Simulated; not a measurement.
# 216-atom supercell of diamond C

What do PBEsol, HSE06 and r²SCAN give for the perfect crystal in this cell, and at what cost?

Method: density functional theory, PAW datasets, plane waves.

**What was measured.**

From “Enhanced Electron Emission Performance and Air‐Surface Stability in ScO‐Terminated Diamond for Thermionic Energy Converters”, 2024, pmc:11600692, for a bulk crystal of C216: band gap 5.47 eV.

The runs below are set against these values where they give the same quantity.

**1. Starting point**

216 atoms (216 C); a = 10.661 Å, b = 10.661 Å, c = 10.661 Å, α = 90.00°, β = 90.00°, γ = 90.00°.

The runs, in order: (2) PBEsol cell relaxation at the single k point (½, ½, ½), on 1 × data-centre GPU with 8 threads; (3) HSE06 single point at the Γ point alone, on 1 × data-centre GPU with 8 threads; (4) r²SCAN single point at the Γ point alone, on 1 × data-centre GPU with 8 threads.

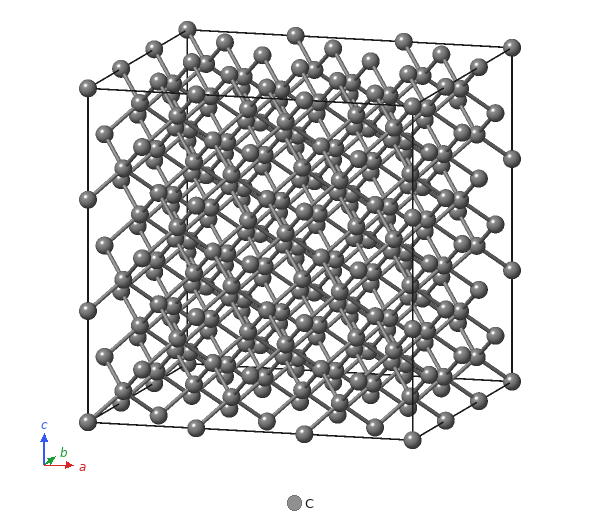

The starting cell, seen slightly off an axis (carbon grey). Atoms on faces are repeated.

**2. Relaxing cell and atoms with PBEsol**

The input, in.yaml:

```yaml
crystal:
  lattice:
    - [10.661409, 0.000000, 0.000000]
    - [0.000000, 10.661409, 0.000000]
    - [0.000000, 0.000000, 10.661409]
  atoms:
    - { symbol: C, position: [0.000000, 0.000000, 0.000000] }
    - { symbol: C, position: [0.000000, 0.000000, 0.333333] }
    - { symbol: C, position: [0.000000, 0.000000, 0.666667] }
    - { symbol: C, position: [0.000000, 0.333333, 0.000000] }
    # ... 212 atom lines left out here ...
kpoints:
  mp_grid: { grid: [1, 1, 1], shift: [0.5, 0.5, 0.5] }
hamiltonian:
  xc: pbesol
scf:
  occupations: { method: fermi_dirac, width: 0.01 }
relax:
  f_tol: 0.03
  max_steps: 80
  escape_saddle: false
  adjacent_minimum: "off"
  cell: { fix: [shape] }
output:
  forces: true
  eigenvalues: true
  populations: true
```

Output:

```text
Pseudopotentials: kind: paw
Functional definition: PBEsol
  exchange = pbesol_x
  correlation = pbesol_c
Crystal: 216 atoms, lattice volume = 1211.836 Å³
Basis set: ecut = 420 eV, 23703 PW (Γ), exchange–correlation on 144×144×144 points (8 copies of the dense FFT grid, shifted against one another)
Bands: 648, of which v1, the nominal top of the filled ones, is band 432 counted from 1 (431 counted from 0)
Symmetry: 5184 space group operations
Space group: Fd-3m (ITA 227), of the structure as read, at distance tolerance 1.1e-4 Å
k-points: 1
Non-local potential: C, projectors of the file, l = 0: 2, l = 1: 2, l = 2: 1
PAW form: soft (Blöchl's): semilocal exchange-correlation on the pseudo side does not see the compensation charge
PAW frozen core: C, regenerated for the run's functional, and the local potential with it (the file was generated under x = pbe(κ = 0.804, μ = 0.2195149727645171), c = pbe(β = 0.06672455060314922))
PAW one-centre angular grid: C, 110 points (default); XC on 64 Gauss nodes
Initial density: superposition of atomic densities (neutral atoms: chi_scale 0, normalization atom), corrected by the library's trained network
Initial wavefunctions: pseudopotential atomic-orbital guess
Functional: x = pbesol(κ = 0.804, μ = 0.12345679012345678), c = pbesol(β = 0.046)
SCF iter   1: F=—  HF=-53280.082294 eV  |F-HF|=—  |Δ(HF+E_count)|=         —  Δρ=5.57e-3  dr2=3.01e-1  ethr=1.77e-3  ⟨swp⟩=5.0  Hψ=2493  notcnv=0  defer=136
preconditioner: auto → Resta (q_TF=auto, 2.579 Å⁻¹)  ε∞=4.3  [insulator: Δε(μ)=6.174 eV  Ē_g=17.134 eV  σ=0.010 eV  W_gap=1.00  n_scr=364 (ndim 8)  ℏωp=31.4 eV  f_vac=0.000  D(μ)=0.00/eV (n_scr^D=0)  ε∞_Penn≈4.3]
SCF iter   2: F=—  HF=-53280.022360 eV  |F-HF|=—  |Δ(HF+E_count)|=   5.99e-2  Δρ=2.98e-3  dr2=9.01e-2  ethr=3.48e-5  ⟨swp⟩=2.0  Hψ=1202  notcnv=0  defer=192
SCF iter   3: F=—  HF=-53279.999606 eV  |F-HF|=—  |Δ(HF+E_count)|=   2.28e-2  Δρ=2.96e-4  dr2=6.02e-4  ethr=1.04e-5  ⟨swp⟩=2.0  Hψ=804  notcnv=0  defer=192
SCF iter   4: F=—  HF=-53280.000075 eV  |F-HF|=—  |Δ(HF+E_count)|=   4.69e-4  Δρ=6.15e-5  dr2=2.24e-5  ethr=6.97e-8  ⟨swp⟩=2.0  Hψ=864  notcnv=0  defer=192
SCF iter   5: F=—  HF=-53280.004709 eV  |F-HF|=—  |Δ(HF+E_count)|=   4.63e-3  Δρ=6.01e-6  dr2=1.13e-7  ethr=2.59e-9  ⟨swp⟩=2.0  Hψ=872  notcnv=0  defer=192
SCF iter   6: F=-53280.004709 eV  HF=-53280.004709 eV  |F-HF|=4.22e-10  |Δ(HF+E_count)|=   8.21e-8  Δρ=2.31e-7  dr2=1.67e-10  ethr=1.16e-11  ⟨swp⟩=16.0  Hψ=3365  notcnv=0
SCF 1 converged in 6 iterations: F = -53280.004709 eV  dr2 = 1.67e-10
relax step   1: F+E_penalty+E_count = -53280.00470867 eV  Δ(F+E_penalty+E_count) = +0.000e0 eV  max|allowed force component| = 2.397e-24 eV/Å  Δτ_max = 0.0000 Å  P = -0.149 GPa  Ω = 1211.836 Å³  fix = [alpha, beta, gamma, b/a, c/a]  (6 SCF iters, dr2 threshold 1.00e-7 eV, accepted)
Crystal: 216 atoms, lattice volume = 1211.588 Å³
Initial density: handed on by an earlier stage of this run
Initial wavefunctions: those handed on with the density
iter 1 solved again at ethr=3.40e-9 eV; its pass at ethr=3.10e-3 eV (dr2=2.94e-5 eV) is discarded
SCF iter   1: F=—  HF=-53280.002765 eV  |F-HF|=—  |Δ(HF+E_count)|=         —  Δρ=5.35e-5  dr2=2.95e-5  ethr=3.40e-9  ⟨swp⟩=2.0  Hψ=1896  notcnv=0
preconditioner: auto → Resta (q_TF=auto, 2.579 Å⁻¹)  ε∞=4.3  [insulator: Δε(μ)=6.200 eV  Ē_g=17.136 eV  σ=0.010 eV  W_gap=1.00  n_scr=364 (ndim 8)  ℏωp=31.4 eV  f_vac=0.000  D(μ)=0.00/eV (n_scr^D=0)  ε∞_Penn≈4.3]
SCF iter   2: F=—  HF=-53280.006368 eV  |F-HF|=—  |Δ(HF+E_count)|=   3.60e-3  Δρ=2.90e-5  dr2=9.11e-6  ethr=3.40e-9  ⟨swp⟩=1.0  Hψ=648  notcnv=0
SCF iter   3: F=-53280.006364 eV  HF=-53280.006364 eV  |F-HF|=5.72e-8  |Δ(HF+E_count)|=   3.42e-6  Δρ=3.07e-6  dr2=4.93e-8  ethr=6.41e-12  ⟨swp⟩=5.0  Hψ=2626  notcnv=0
SCF 2 converged in 3 iterations: F = -53280.006364 eV  dr2 = 4.93e-8
relax step   2: F+E_penalty+E_count = -53280.00636438 eV  Δ(F+E_penalty+E_count) = -1.656e-3 eV  max|allowed force component| = 5.323e-24 eV/Å  Δτ_max = 0.0000 Å  P = -0.055 GPa  Ω = 1211.588 Å³  energy of the carried Pulay correction = +1.498e-3 eV  fix = [alpha, beta, gamma, b/a, c/a]  (3 SCF iters, dr2 threshold 5.54e-8 eV, accepted)
Crystal: 216 atoms, lattice volume = 1211.444 Å³
iter 1 solved again at ethr=1.20e-9 eV; its pass at ethr=3.10e-3 eV (dr2=1.04e-5 eV) is discarded
SCF iter   1: F=—  HF=-53280.003659 eV  |F-HF|=—  |Δ(HF+E_count)|=         —  Δρ=3.10e-5  dr2=1.04e-5  ethr=1.20e-9  ⟨swp⟩=2.0  Hψ=1896  notcnv=0
preconditioner: auto → Resta (q_TF=auto, 2.579 Å⁻¹)  ε∞=4.3  [insulator: Δε(μ)=6.201 eV  Ē_g=17.137 eV  σ=0.010 eV  W_gap=1.00  n_scr=364 (ndim 8)  ℏωp=31.4 eV  f_vac=0.000  D(μ)=0.00/eV (n_scr^D=0)  ε∞_Penn≈4.3]
SCF iter   2: F=—  HF=-53280.007261 eV  |F-HF|=—  |Δ(HF+E_count)|=   3.60e-3  Δρ=1.74e-5  dr2=3.40e-6  ethr=1.20e-9  ⟨swp⟩=1.0  Hψ=648  notcnv=0
SCF iter   3: F=—  HF=-53280.007260 eV  |F-HF|=—  |Δ(HF+E_count)|=   1.12e-6  Δρ=2.08e-6  dr2=1.82e-8  ethr=3.93e-10  ⟨swp⟩=3.0  Hψ=1097  notcnv=0
SCF iter   4: F=-53280.007260 eV  HF=-53280.007260 eV  |F-HF|=8.73e-11  |Δ(HF+E_count)|=   2.44e-8  Δρ=2.69e-7  dr2=5.65e-10  ethr=1.00e-12  ⟨swp⟩=3.0  Hψ=1500  notcnv=0
SCF 3 converged in 4 iterations: F = -53280.007260 eV  dr2 = 5.65e-10
relax step   3: F+E_penalty+E_count = -53280.00726006 eV  Δ(F+E_penalty+E_count) = -8.957e-4 eV  max|allowed force component| = 2.305e-24 eV/Å  Δτ_max = 0.0000 Å  P = +0.000 GPa  Ω = 1211.444 Å³  energy of the carried Pulay correction = +2.370e-3 eV  fix = [alpha, beta, gamma, b/a, c/a]  (4 SCF iters, accepted)
Initial wavefunctions: pseudopotential atomic-orbital guess (no wavefunctions were taken with the density)
iter 1 solved again at ethr=3.39e-8 eV; its pass at ethr=3.10e-3 eV (dr2=2.93e-4 eV) is discarded
SCF iter   1: F=—  HF=-53280.003656 eV  |F-HF|=—  |Δ(HF+E_count)|=         —  Δρ=8.30e-7  dr2=2.98e-9  ethr=3.39e-8  ⟨swp⟩=14.0  Hψ=5379  notcnv=0  defer=6
eigensolver tolerance schedule: the retry pair's looser diagonalisation over-reported the residual by 98003.12 of it (diagonalisation noise at an unbounded share of the residual, at the tolerance the schedule requests for it); recorded, not acted on — ethr = c·dr2/N_el stays at c = 1.0e-1
SCF iter   2: F=—  HF=-53280.007260 eV  |F-HF|=—  |Δ(HF+E_count)|=   3.60e-3  Δρ=6.19e-7  dr2=2.24e-9  ethr=1.00e-12  ⟨swp⟩=4.0  Hψ=1644  notcnv=0  defer=6
SCF iter   3: F=-53280.007260 eV  HF=-53280.007260 eV  |F-HF|=4.00e-10  |Δ(HF+E_count)|=  8.51e-10  Δρ=4.59e-7  dr2=1.26e-9  ethr=1.00e-12  ⟨swp⟩=14.0  Hψ=2261  notcnv=0
SCF 4 converged in 3 iterations: F = -53280.007260 eV  dr2 = 1.26e-9
relax step   4: F+E_penalty+E_count = -53280.00726005 eV  Δ(F+E_penalty+E_count) = +7.676e-9 eV  max|allowed force component| = 6.624e-25 eV/Å  Δτ_max = 0.0000 Å  P = -0.003 GPa  Ω = 1211.444 Å³  fix = [alpha, beta, gamma, b/a, c/a]  stress off target by 3.24e-3 GPa on what of the cell is left free  SCF on the basis re-selected at this cell (its energy is not comparable with the rows above)  (3 SC [...]
SCF converged after 3 iterations
Free energy (F): -53280.007260 eV
Harris-Foulkes:  -53280.007260 eV  (|F-HF|=4.00e-10)
Internal energy: -53280.007260 eV  (E = F + TS)
E sigma→0 (E₀):  -53280.007260 eV
Fermi energy:    15.548992 eV
--- Per-component energies (eV) ---
  E_band       = 3819.191305
  E_kinetic    = 19950.971989
  E_local      = -13052.051288  (includes V_loc(G=0)·N_el)
  E_nonlocal   = 5778.174829
  E_hartree    = 2825.675733
  E_xc         = -10467.388172
  E_vxc        = -13035.202981  (∫ρ·V_xc dr)
  E_paw        = -20599.256325  (= ΣΔE_a)
  E_vpaw       = -1474.051286  (= ΣTr[D̂ρ^β])
  E_aug_tail   = 0.001857  (compensation charges beyond the density's cutoff)
  E_ewald      = -37720.693591
  E_core_change = 4.557709  (= ΣΔE_core)
  E_smearing   = -0.000000  (= −TS)
  E_closure    = -0.000000  (closes the sum)
  Σ components = -53280.007260   (vs F -53280.007260, Δ=0.00e0)
--- Forces (eV/Å), atoms counted from 1 ---
  atom   1  C     -0.00000000    -0.00000000    -0.00000000
  atom   2  C     -0.00000000    -0.00000000    -0.00000000
[... 49 atoms left out ...]
  atom  52  C      0.00000000     0.00000000     0.00000000
  atom  53  C      0.00000000     0.00000000     0.00000000
[... 1 atom left out ...]
  atom  55  C     -0.00000000    -0.00000000    -0.00000000
[... 1 atom left out ...]
  atom  57  C     -0.00000000    -0.00000000     0.00000000
[... 4 atoms left out ...]
  atom  62  C     -0.00000000    -0.00000000    -0.00000000
  atom  63  C     -0.00000000    -0.00000000    -0.00000000
[... 147 atoms left out ...]
  atom 211  C      0.00000000     0.00000000     0.00000000
[... 1 atom left out ...]
  atom 213  C      0.00000000     0.00000000     0.00000000
[... 3 atoms left out ...]
  max |Σ_I F_I| component: 1.46e-24 eV/Å
--- Stress (GPa, compression-positive) ---
       -0.003244      -0.000000       0.000000
       -0.000000      -0.003244       0.000000
        0.000000       0.000000      -0.003244
  P = ⅓ Tr σ = -0.0032 GPa (-0.032 kbar)
--- Band table (eV) ---
  k-point 0: bands = [... 420 lower levels ..., "12.4507", "12.4507", "12.4507", "12.4507", "12.4507", "12.4507", "12.4507", "12.4507", "12.4507", "12.4507", "12.4507", "12.4507", "18.6513", "18.6513", "18.6513", "18.6513", "18.6513", "18.6513", "18.6513", "18.6513", "18.6513", "18.6513", "18.6513", "18.6513", ... 204 higher levels ...]
--- Relaxed structure (3 steps of the walk, 3 accepted, 1 SCFs on fresh bases) ---
  F+E_penalty+E_count = -53280.00726005 eV   max|allowed force component| = 6.624e-25 eV/Å   (the final SCF, on the basis selected at the relaxed cell)
  cell:  # Å, volume = 1211.4443 Å³
    - [10.660260480877685, 1.4039690508083203e-99, -5.598133024767446e-100]
    - [1.4039690508083203e-99, 10.660260480877685, -3.720200566161892e-100]
    - [-5.598133024767446e-100, -3.720200566161892e-100, 10.660260480877685]
  atoms:
    - { symbol: C, position: [-7.453717726123553e-38, -4.5613268797697337e-38, -3.3792957550042774e-38] }
    - { symbol: C, position: [-6.05982984247493e-38, 4.0431181872650605e-39, 0.33333333333333337] }
[... 214 atoms left out ...]
--- Löwdin populations: 216 sites ---
  site symbol       q [e]
     0      C      3.9872
     1      C      3.9872
[... 214 atoms left out ...]
  spilling = 0.003198 (of n_electrons = 864.000000)
```

Wall time 7.1 s (1 × data-centre GPU with 8 threads, shared host); peak host memory 2.3 GiB.

Step by step (solves on a freshly chosen basis count as rows, and their energies jump a little):

| accepted step | energy change (eV) | largest force component (eV/Å) | SCF cycles | pressure (GPa) |
| --- | --- | --- | --- | --- |
| 1 | 0.000 | 0.000 | 6 | -0.15 |
| 2 | -0.002 | 0.000 | 3 | -0.05 |
| 3 | -0.003 | 0.000 | 4 | 0.00 |
| 4 | -0.003 | 0.000 | 3 | 0.00 |

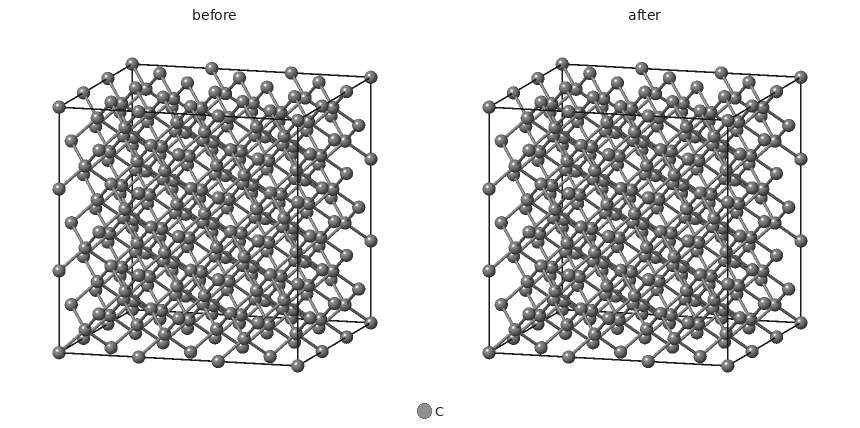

The cell before and after the relaxation.

|  | before | after | change |
| --- | --- | --- | --- |
| a (Å) | 10.661 | 10.660 | -0.01 % |
| b (Å) | 10.661 | 10.660 | -0.01 % |
| c (Å) | 10.661 | 10.660 | -0.01 % |
| volume (Å³/atom) | 5.610 | 5.609 | -0.03 % |

Bond lengths by pair after relaxation (within a distance cut, which drops stretched bonds):

| pair | count | mean (Å) | spread (Å) | least | most |
| --- | --- | --- | --- | --- | --- |
| C–C | 432 | 1.539 | 0.000 | 1.539 | 1.539 |

Spacing of the frontier levels at the single k point (½, ½, ½): 6.20 eV (12.451 to 18.651 eV).

[end of part 1 of 3]
